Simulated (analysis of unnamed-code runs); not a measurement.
# Polaron hop: hole on O in GdClO

In GdClO (P4/nmm) one electron was removed, and the hole traps itself on an O atom with the lattice distorted round it. The picture follows the energy (PBEsol+U, 48 atoms) while all atoms move in a straight line from the structure with the hole on one atom to that with it on another, 2.8 Å away, keeping the lowest state found at each point.

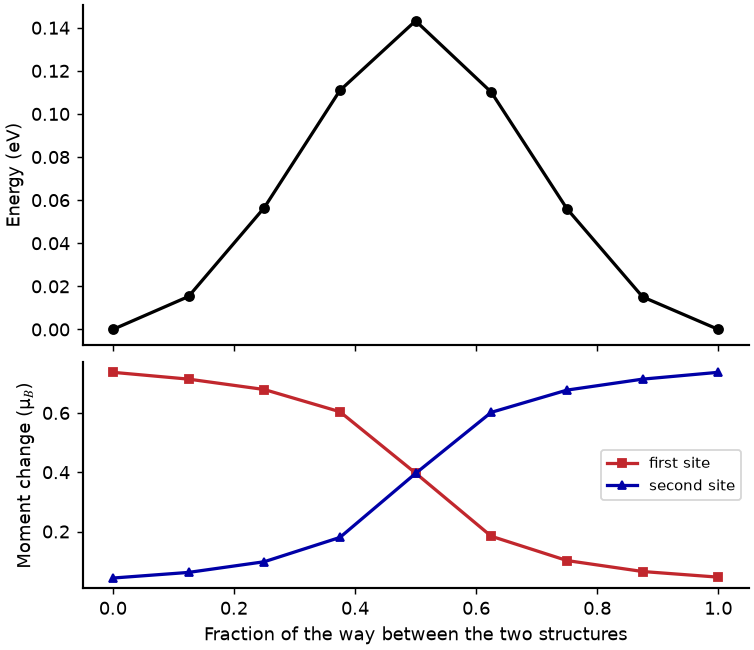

The energy rises to 0.14 eV halfway, and both ends are alike. At the start the hole sits on the first O atom, whose moment differs from that in the host by 0.74 μB; at the end it sits on the second. At the top both atoms share it (0.40 and 0.40 μB). The straight line between the structures isn't the lowest path, and only a few of its points were run, so this is a rough figure for the barrier. Both the trapping and the barrier depend on the U that was chosen. The host's structure is taken as given; whether GdClO has it at room conditions isn't tested.

Unless a measurement is named, the values are calculated.

Wall times in the study that this comes from, which may hold more runs than are used here (PBEsol+U, spin-polarised, GdClO, cutoff 420 eV), all on 4 threads of Arm Neoverse V2, shared host:

| run | atoms | charge | k-mesh | runs | wall time |
| --- | --- | --- | --- | --- | --- |
| cell relaxation | 6 | 0 | 7×7×4 | 1 | 47 s |
| relaxation of atoms | 48 | 0 | 1×1×1 | 1 | 73 s |
| relaxation of atoms | 48 | +1 | 1×1×1 | 2 | 2.7 to 2.8 min each |
| SCF, from a saved state | 48 | +1 | 1×1×1 | 10 | 27 to 39 s each |
| SCF | 48 | +1 | 1×1×1 | 1 | 63 s |

Each time is that of one step. Some steps read the files of earlier runs, which need not all be listed here.
